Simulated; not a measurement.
# Unstable phonons of Li

Li (space group P6/mmm, No. 191), with a = 4.915 Å and c = 2.882 Å. The plot shows phonons computed with PBEsol+D4 from force constants that density-functional perturbation theory gave on 2 × 2 × 4 wavevectors (a plane-wave cutoff of 420 eV and 10 × 10 × 16 k-points), at the computed lattice constants.

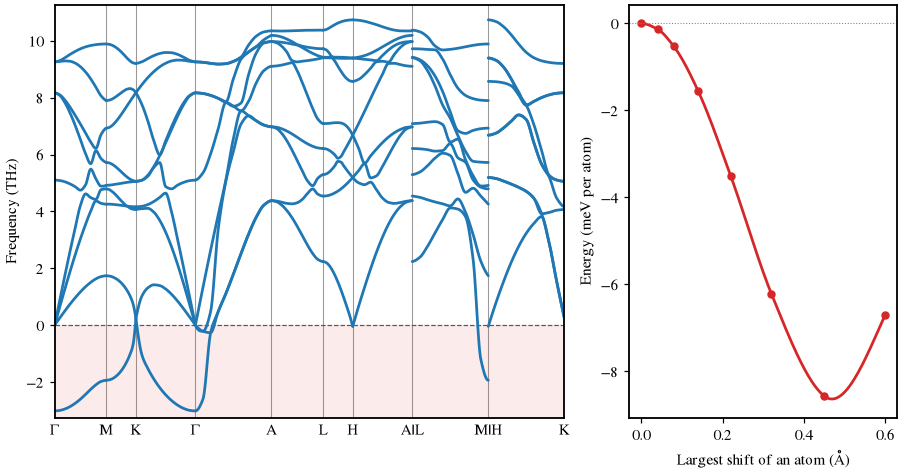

Imaginary frequencies are drawn below zero, as usual. Three branches dip below zero; the softest mode has 3.02i THz, at Γ. A static lattice of this kind isn't a minimum of the energy with PBEsol+D4: displacing the atoms along the softest mode lowers it. The right-hand panel shows the energy as the atoms are moved along this pattern in the fixed cell: it falls to −8.6 meV per atom at a shift of about 0.45 Å and then rises again, one side of a double well. Interpolated over the whole Brillouin zone, roughly 2 % of the modes are imaginary.

Li normally takes another structure (Im3̄m).

Measured cost: 3 min on 4 threads of Arm Neoverse N1, shared host (DFPT phonons, PBEsol+D4, Li, 3 atoms, k-mesh 10×10×16, cutoff 420 eV, q-mesh 2×2×4).
